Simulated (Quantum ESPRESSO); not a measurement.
# TiTe2 (P-3m1): a volume series of phonon spectra, part 4 of 8

Wanted: mode Grüneisen parameters of TiTe2 and a free-energy fit over volumes.

Quantum ESPRESSO 7.5; DFT PBE, scalar-relativistic, plane waves, GBRV ultrasoft pseudopotentials.

So far. Step 3 (Finding the static equilibrium): After the last step pw.x solved the final cell once more on a basis chosen for it, which moves the energy without moving the atoms. Step 4 (Ground state at this cell): On a basis chosen for the relaxed cell the pressure is -0.0033 GPa, small enough for phonons.

### Step 5. A displaced supercell

System of this step: TiTe2. The cell holds 12 atoms: 4 Ti and 8 Te. Cell: a = 7.555 Å, b = 7.555 Å, c = 6.821 Å, α = 90.0°, β = 90.0°, γ = 120.0°. It derives from TiTe2, repeated 2×2×1.

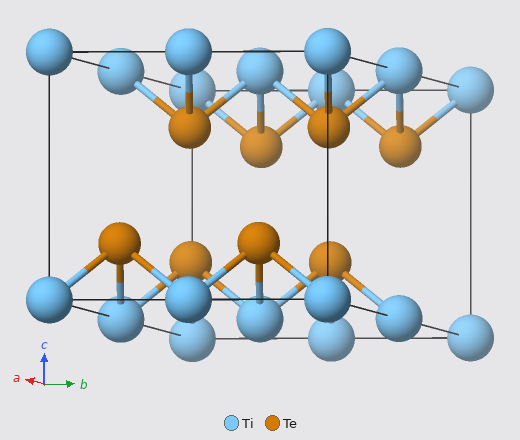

The cell of this step (titanium blue, tellurium orange). Bonds to atoms that aren't drawn are left out. Some periodic images of atoms are drawn too.

Contents of disp-00002.in:

```
&CONTROL
  calculation = 'scf'
  prefix      = 'x'
  outdir      = './tmp'
  pseudo_dir  = './pseudo'
  tprnfor     = .true.
  disk_io     = 'none'
/
&SYSTEM
  ibrav       = 0
  nat         = 12
  ntyp        = 2
  ecutwfc     = 40.0
  ecutrho     = 240.0
  occupations = 'smearing'
  smearing    = 'mv'
  degauss     = 0.02
/
&ELECTRONS
  conv_thr         = 1.0d-11
  mixing_beta      = 0.7
  electron_maxstep = 100
/
ATOMIC_SPECIES
 Ti     47.8670  Ti.upf
 Te    127.6000  Te.upf
CELL_PARAMETERS angstrom
     7.554625190    0.000000000    0.000000000
    -3.777312595    6.542497330    0.000000000
     0.000000000    0.000000000    6.821277665
ATOMIC_POSITIONS crystal
 Ti     0.000000000   0.000000000   0.000000000
 Ti     0.500000000   0.000000000   0.000000000
 Ti     0.000000000   0.500000000   0.000000000
 Ti     0.500000000   0.500000000   0.000000000
 Te     0.335298256   0.166666667   0.254997878
 Te     0.833333333   0.166666667   0.253032955
 Te     0.333333333   0.666666667   0.253032955
 Te     0.833333333   0.666666667   0.253032955
 Te     0.166666667   0.333333333   0.746967045
 Te     0.666666667   0.333333333   0.746967045
 Te     0.166666667   0.833333333   0.746967045
 Te     0.666666667   0.833333333   0.746967045
K_POINTS automatic
 5 5 5 0 0 0
```

Launch:

```console
$ OMP_NUM_THREADS=1 mpirun -n 2 pw.x -nk 2 -in disp-00002.in > disp-00002.out
```

Output:

```text
[banner, memory and clock lines left out]
Program PWSCF v.7.5

     G-vector sticks info

     bravais-lattice index     =            0
     lattice parameter (alat)  =      14.2762  a.u.
     unit-cell volume          =    2275.1959 (a.u.)^3
     number of atoms/cell      =           12
     number of atomic types    =            2
     number of electrons       =        96.00
     number of Kohn-Sham states=           58
     kinetic-energy cutoff     =      40.0000  Ry
     charge density cutoff     =     240.0000  Ry
     scf convergence threshold =      1.0E-11
     mixing beta               =       0.7000
     number of iterations used =            8  plain     mixing
     Exchange-correlation= SLA  PW   PBE  PBE
                           (   1   4   3   4   0   0   0)

     celldm(1)=  14.276173  celldm(2)=   0.000000  celldm(3)=   0.000000
     celldm(4)=   0.000000  celldm(5)=   0.000000  celldm(6)=   0.000000

     crystal axes: (cart. coord. in units of alat)
               a(1) = (   1.000000   0.000000   0.000000 )
               a(2) = (  -0.500000   0.866025   0.000000 )
               a(3) = (   0.000000   0.000000   0.902927 )

     reciprocal axes: (cart. coord. in units 2 pi/alat)
               b(1) = (  1.000000  0.577350 -0.000000 )
               b(2) = (  0.000000  1.154701  0.000000 )
               b(3) = (  0.000000 -0.000000  1.107509 )

     PseudoPot. # 1 for Ti read from file:
     ./pseudo/Ti.upf
     Pseudo is Ultrasoft + core correction, Zval = 12.0
     Using radial grid of  851 points,  6 beta functions with:
                l(1) =   0
                l(2) =   0
                l(3) =   1
                l(4) =   1
                l(5) =   2
                l(6) =   2
     Q(r) pseudized with  6 coefficients,  rinner =    1.000   1.000   1.000
                                                       1.000   1.000

     PseudoPot. # 2 for Te read from file:
     ./pseudo/Te.upf
     Pseudo is Ultrasoft + core correction, Zval =  6.0
     Using radial grid of  891 points,  5 beta functions with:
                l(1) =   0
                l(2) =   0
                l(3) =   1
                l(4) =   1
                l(5) =   2
     Q(r) pseudized with  6 coefficients,  rinner =    1.800   1.800   1.800
                                                       1.800   1.800

     atomic species   valence    mass     pseudopotential
     Ti               12.00    47.86700     Ti( 1.00)
     Te                6.00   127.60000     Te( 1.00)

     No symmetry found

   Cartesian axes

     site n.     atom                  positions (alat units)
         1        Ti     tau(   1) = (   0.0000000   0.0000000   0.0000000  )
         2        Ti     tau(   2) = (   0.5000000   0.0000000   0.0000000  )
         3        Ti     tau(   3) = (  -0.2500000   0.4330127   0.0000000  )
         4        Ti     tau(   4) = (   0.2500000   0.4330127   0.0000000  )
         5        Te     tau(   5) = (   0.2519649   0.1443376   0.2302446  )
         6        Te     tau(   6) = (   0.7500000   0.1443376   0.2284704  )
         7        Te     tau(   7) = (  -0.0000000   0.5773503   0.2284704  )
         8        Te     tau(   8) = (   0.5000000   0.5773503   0.2284704  )
         9        Te     tau(   9) = (   0.0000000   0.2886751   0.6744570  )
        10        Te     tau(  10) = (   0.5000000   0.2886751   0.6744570  )
        11        Te     tau(  11) = (  -0.2500000   0.7216878   0.6744570  )
        12        Te     tau(  12) = (   0.2500000   0.7216878   0.6744570  )

     number of k points=    63  Marzari-Vanderbilt smearing, width (Ry)=  0.0200
                       cart. coord. in units 2pi/alat
        k(    1) = (   0.0000000   0.0000000   0.0000000), wk =   0.0160000
        k(    2) = (   0.0000000   0.0000000   0.2215018), wk =   0.0320000
        k(    3) = (   0.0000000   0.0000000   0.4430035), wk =   0.0320000
        k(    4) = (   0.0000000   0.2309401   0.0000000), wk =   0.0320000
        k(    5) = (   0.0000000   0.2309401   0.2215018), wk =   0.0320000
        k(    6) = (   0.0000000   0.2309401   0.4430035), wk =   0.0320000
        k(    7) = (   0.0000000   0.4618802   0.0000000), wk =   0.0320000
        k(    8) = (   0.0000000   0.4618802   0.2215018), wk =   0.0320000
        k(    9) = (   0.0000000   0.4618802   0.4430035), wk =   0.0320000
        k(   10) = (   0.2000000   0.3464102   0.0000000), wk =   0.0320000
        k(   11) = (   0.2000000   0.3464102   0.2215018), wk =   0.0320000
        k(   12) = (   0.2000000   0.3464102   0.4430035), wk =   0.0320000
        k(   13) = (   0.2000000   0.5773503   0.0000000), wk =   0.0320000
        k(   14) = (   0.2000000   0.5773503   0.2215018), wk =   0.0320000
        k(   15) = (   0.2000000   0.5773503   0.4430035), wk =   0.0320000
        k(   16) = (  -0.2000000   0.1154701   0.0000000), wk =   0.0320000
[...]
k(   56) = (   0.6000000   0.1154701   0.2215018), wk =   0.0320000
        k(   57) = (  -0.6000000  -0.1154701   0.2215018), wk =   0.0320000
        k(   58) = (   0.4000000  -0.4618802   0.2215018), wk =   0.0320000
        k(   59) = (  -0.2000000  -0.5773503   0.4430035), wk =   0.0320000
        k(   60) = (  -0.4000000   0.4618802   0.4430035), wk =   0.0320000
        k(   61) = (   0.6000000   0.1154701   0.4430035), wk =   0.0320000
        k(   62) = (  -0.6000000  -0.1154701   0.4430035), wk =   0.0320000
        k(   63) = (   0.4000000  -0.4618802   0.4430035), wk =   0.0320000

     Dense  grid:   142917 G-vectors     FFT dimensions: (  72,  72,  64)

     Smooth grid:    77691 G-vectors     FFT dimensions: (  60,  60,  54)

     Check: negative core charge=   -0.000001

     Initial potential from superposition of free atoms

     starting charge      91.9981, renormalised to      96.0000

     negative rho (up, down):  6.457E-03 0.000E+00
     Starting wfcs are   72 randomized atomic wfcs

     per-process dynamical memory:   389.2 Mb

     Self-consistent Calculation

     iteration #  1     ecut=    40.00 Ry     beta= 0.70
     Davidson diagonalization with overlap
     ethr =  1.00E-02,  avg # of iterations =  2.0

     negative rho (up, down):  4.139E-03 0.000E+00

     total energy              =    -687.39982492 Ry
     estimated scf accuracy    <       3.26509644 Ry

     iteration #  2     ecut=    40.00 Ry     beta= 0.70
     Davidson diagonalization with overlap
     ethr =  3.40E-03,  avg # of iterations =  6.1

     negative rho (up, down):  4.904E-03 0.000E+00

     total energy              =    -687.24724069 Ry
[...]
8.5979   8.7763

          k = 0.0000 0.2309 0.2215 (  9725 PWs)   bands (ev):

[...]
8.6021   8.7478

          k = 0.0000 0.2309 0.4430 (  9742 PWs)   bands (ev):

[...]
8.7437   8.7452

          k = 0.0000 0.4619 0.0000 (  9719 PWs)   bands (ev):

[...]
8.6085   8.6699

          k = 0.0000 0.4619 0.2215 (  9709 PWs)   bands (ev):

[...]
8.6401   8.6908

          k = 0.0000 0.4619 0.4430 (  9730 PWs)   bands (ev):

[...]
8.6969   8.6988

          k = 0.2000 0.3464 0.0000 (  9700 PWs)   bands (ev):

[...]
8.6398   8.7245

          k = 0.2000 0.3464 0.2215 (  9716 PWs)   bands (ev):

[...]
8.6936   8.7070

          k = 0.2000 0.3464 0.4430 (  9725 PWs)   bands (ev):

[...]
8.6354   8.7555

          k = 0.2000 0.5774 0.0000 (  9670 PWs)   bands (ev):

[...]
8.6734   8.7049

          k = 0.2000 0.5774 0.2215 (  9715 PWs)   bands (ev):

[...]
8.6348   8.7375

          k = 0.2000 0.5774 0.4430 (  9708 PWs)   bands (ev):

[...]
k =-0.2000 0.1155 0.0000 (  9719 PWs)   bands (ev):

[...]
k = 0.2000 0.1155 0.0000 (  9719 PWs)   bands (ev):

[...]
k = 0.0000-0.2309 0.2215 (  9725 PWs)   bands (ev):

[...]
k =-0.2000 0.1155 0.2215 (  9725 PWs)   bands (ev):

[...]
k = 0.2000 0.1155 0.2215 (  9725 PWs)   bands (ev):

[...]
k =-0.2000-0.1155 0.2215 (  9725 PWs)   bands (ev):

[...]
k = 0.2000-0.1155 0.2215 (  9725 PWs)   bands (ev):

[...]
k = 0.0000-0.2309 0.4430 (  9742 PWs)   bands (ev):

[...]
k =-0.2000 0.1155 0.4430 (  9742 PWs)   bands (ev):

[...]
k = 0.2000 0.1155 0.4430 (  9742 PWs)   bands (ev):

[...]
k =-0.2000-0.1155 0.4430 (  9742 PWs)   bands (ev):

[...]
k = 0.2000-0.1155 0.4430 (  9742 PWs)   bands (ev):

[...]
k =-0.4000 0.2309 0.0000 (  9719 PWs)   bands (ev):

[...]
k = 0.4000 0.2309 0.0000 (  9719 PWs)   bands (ev):

[...]
k = 0.0000-0.4619 0.2215 (  9709 PWs)   bands (ev):

[...]
k =-0.4000 0.2309 0.2215 (  9709 PWs)   bands (ev):

[...]
k = 0.4000 0.2309 0.2215 (  9709 PWs)   bands (ev):

[...]
k =-0.4000-0.2309 0.2215 (  9709 PWs)   bands (ev):

[...]
k = 0.4000-0.2309 0.2215 (  9709 PWs)   bands (ev):

[...]
k = 0.0000-0.4619 0.4430 (  9730 PWs)   bands (ev):

[...]
k =-0.4000 0.2309 0.4430 (  9730 PWs)   bands (ev):

[...]
k = 0.4000 0.2309 0.4430 (  9730 PWs)   bands (ev):

[...]
k =-0.4000-0.2309 0.4430 (  9730 PWs)   bands (ev):

[...]
k = 0.4000-0.2309 0.4430 (  9730 PWs)   bands (ev):

[...]
k =-0.2000 0.3464 0.0000 (  9700 PWs)   bands (ev):

[...]
k = 0.4000-0.0000 0.0000 (  9700 PWs)   bands (ev):

[...]
k =-0.2000-0.3464 0.2215 (  9716 PWs)   bands (ev):

[...]
k =-0.2000 0.3464-0.2215 (  9716 PWs)   bands (ev):

[...]
k = 0.2000-0.3464-0.2215 (  9716 PWs)   bands (ev):

[...]
k = 0.4000-0.0000 0.2215 (  9716 PWs)   bands (ev):

[...]
k =-0.4000 0.0000 0.2215 (  9716 PWs)   bands (ev):

[...]
k =-0.2000-0.3464 0.4430 (  9725 PWs)   bands (ev):

[...]
k =-0.2000 0.3464-0.4430 (  9725 PWs)   bands (ev):

[...]
k = 0.2000-0.3464-0.4430 (  9725 PWs)   bands (ev):

[...]
k = 0.4000-0.0000 0.4430 (  9725 PWs)   bands (ev):

[...]
k =-0.4000 0.0000 0.4430 (  9725 PWs)   bands (ev):

[...]
k =-0.4000 0.4619 0.0000 (  9670 PWs)   bands (ev):

[...]
k = 0.6000 0.1155 0.0000 (  9670 PWs)   bands (ev):

[...]
k =-0.2000-0.5774 0.2215 (  9715 PWs)   bands (ev):

[...]
k =-0.4000 0.4619 0.2215 (  9715 PWs)   bands (ev):

[...]
k = 0.6000 0.1155 0.2215 (  9715 PWs)   bands (ev):

[...]
8.6348   8.7363

          k =-0.6000-0.1155 0.2215 (  9715 PWs)   bands (ev):

[...]
8.6346   8.7361

          k = 0.4000-0.4619 0.2215 (  9715 PWs)   bands (ev):

[...]
8.6345   8.7773

          k =-0.2000-0.5774 0.4430 (  9708 PWs)   bands (ev):

[...]
8.5534   8.8002

          k =-0.4000 0.4619 0.4430 (  9708 PWs)   bands (ev):

[...]
8.5536   8.8006

          k = 0.6000 0.1155 0.4430 (  9708 PWs)   bands (ev):

[...]
8.5533   8.7989

          k =-0.6000-0.1155 0.4430 (  9708 PWs)   bands (ev):

[...]
7.8030   7.8805   8.0220   8.2475   8.3210   8.3318   8.4358   8.5417
     8.5533   8.7992

          k = 0.4000-0.4619 0.4430 (  9708 PWs)   bands (ev):

   -50.1871 -50.1841 -50.1824 -50.1809 -26.4659 -26.4616 -26.4581 -26.4560
   -26.4533 -26.4445 -26.4408 -26.4383 -26.3927 -26.3897 -26.3891 -26.3854
    -3.9401  -3.9223  -3.5858  -3.5668  -3.5504  -3.3162  -2.9841  -2.9445
     3.2618   3.4417   3.5507   3.7460   3.7564   3.7884   3.9616   4.2547
     4.2847   4.5165   4.9372   4.9862   5.0350   5.3562   5.4657   5.4731
     5.5854   5.6734   5.6836   5.9369   5.9803   6.1086   6.2630   6.4078
     7.8015   7.8791   8.0230   8.2481   8.3197   8.3314   8.4368   8.5444
     8.5536   8.8009

     the Fermi energy is     7.3324 ev

!    total energy              =    -689.61655024 Ry
     estimated scf accuracy    <          2.1E-12 Ry
     smearing contrib. (-TS)   =      -0.00002375 Ry
     internal energy E=F+TS    =    -689.61652649 Ry

     The total energy is F=E-TS. E is the sum of the following terms:
     one-electron contribution =    -354.89125220 Ry
     hartree contribution      =     206.70086277 Ry
     xc contribution           =    -187.74267775 Ry
     ewald contribution        =    -353.68345932 Ry

     convergence has been achieved in  25 iterations

     negative rho (up, down):  4.913E-03 0.000E+00

     Forces acting on atoms (cartesian axes, Ry/au):

     atom    1 type  1   force =     0.00096646    0.00051468    0.00135803
     atom    2 type  1   force =    -0.00044257    0.00029075    0.00026544
     atom    3 type  1   force =     0.00038245    0.00000126    0.00011597
     atom    4 type  1   force =     0.00006819   -0.00082941    0.00083338
     atom    5 type  2   force =    -0.00288050    0.00002573   -0.00374914
     atom    6 type  2   force =     0.00089552    0.00001640   -0.00033756
     atom    7 type  2   force =     0.00014294   -0.00043622   -0.00035179
     atom    8 type  2   force =     0.00016694    0.00041877   -0.00032591
     atom    9 type  2   force =     0.00017553   -0.00006543    0.00066933
     atom   10 type  2   force =    -0.00002647   -0.00005179    0.00045404
     atom   11 type  2   force =     0.00006271    0.00011709    0.00056125
     atom   12 type  2   force =     0.00048880   -0.00000184    0.00050696

     Total force =     0.005511     Total SCF correction =     0.000003
     Message from routine punch:
     Nothing written, as per user request (disk_io='none')
```

It took 14 min on 2 MPI ranks of Arm Neoverse V2, shared host; 29 min of CPU time.

Force by atom:

```
atom  x (eV/Å)  y (eV/Å)  z (eV/Å)   size
 Ti1     0.025     0.013     0.035  0.045
 Ti2    -0.011     0.007     0.007  0.015
 Ti3     0.010     0.000     0.003  0.010
 Ti4     0.002    -0.021     0.021  0.030
 Te5    -0.074     0.001    -0.096  0.122
 Te6     0.023     0.000    -0.009  0.025
 Te7     0.004    -0.011    -0.009  0.015
 Te8     0.004     0.011    -0.008  0.014
 Te9     0.005    -0.002     0.017  0.018
Te10    -0.001    -0.001     0.012  0.012
Te11     0.002     0.003     0.014  0.015
Te12     0.013     0.000     0.013  0.018
```

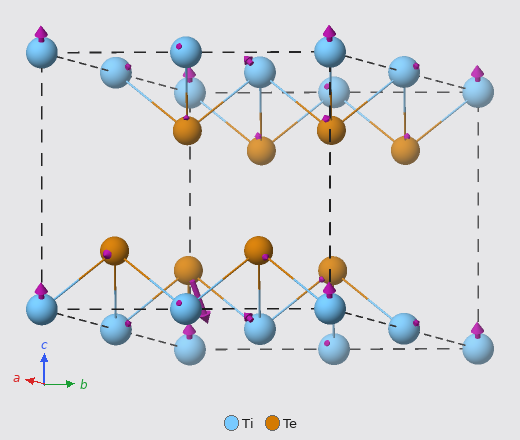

Force as arrows, the longest 0.122 eV/Å. Bonds to atoms that aren't drawn are left out. Some periodic images of atoms are drawn too.

### Step 6. A displaced supercell

One atom (for the harmonic constants) or a pair of atoms (for the cubic ones) is moved by a few hundredths of an ångström; the forces on all atoms give a column of force constants. The threshold is tight because the forces are small.

disp-00001.in, as its differences from disp-00002.in of step 5:

```diff
@@ -31,3 +31,3 @@
 ATOMIC_POSITIONS crystal
- Ti     0.000000000   0.000000000   0.000000000
+ Ti     0.001964923   0.000000000   0.001964923
  Ti     0.500000000   0.000000000   0.000000000
@@ -35,3 +35,3 @@
  Ti     0.500000000   0.500000000   0.000000000
- Te     0.335298256   0.166666667   0.254997878
+ Te     0.333333333   0.166666667   0.253032955
  Te     0.833333333   0.166666667   0.253032955
```

Launch:

```console
$ OMP_NUM_THREADS=1 mpirun -n 2 pw.x -nk 2 -in disp-00001.in > disp-00001.out
```

Output:

```text
[banner, memory and clock lines left out]
Program PWSCF v.7.5

     G-vector sticks info

     bravais-lattice index     =            0
     lattice parameter (alat)  =      14.2762  a.u.
     unit-cell volume          =    2275.1959 (a.u.)^3
     number of atoms/cell      =           12
     number of atomic types    =            2
     number of electrons       =        96.00
     number of Kohn-Sham states=           58
[...]
atom    2 type  1   force =     0.00129514   -0.00042743   -0.00047393
     atom    3 type  1   force =     0.00014132   -0.00066617   -0.00006367
[...]
atom   11 type  2   force =    -0.00023110    0.00017158    0.00033862
     atom   12 type  2   force =     0.00076041    0.00039904    0.00189643

     Total force =     0.006230     Total SCF correction =     0.000002
     Message from routine punch:
     Nothing written, as per user request (disk_io='none')
[key lines of the parts left out:]
!    total energy              =    -689.61655285 Ry
the Fermi energy is     7.3320 ev
convergence has been achieved in  26 iterations
```

It took 15 min on 2 MPI ranks.

[end of part 4 of 8]

[Logs are printed without paths, hosts, clocks, repeated set-up lines and the standing remarks that a program may print on its own settings, such as how far it seeks lower states.]

[Hosts, paths, dates, database ids (printed as entryN), source tags and the programs' standing remarks are cut or masked in the printed files.]

[A step with changed settings may run another functional than the one named; its input shows which.]

[Pressures of single members of a volume series are the stress at the run's cutoff; with an incomplete basis they can lie off −dE/dV of the same runs, and they are not shown converged.]
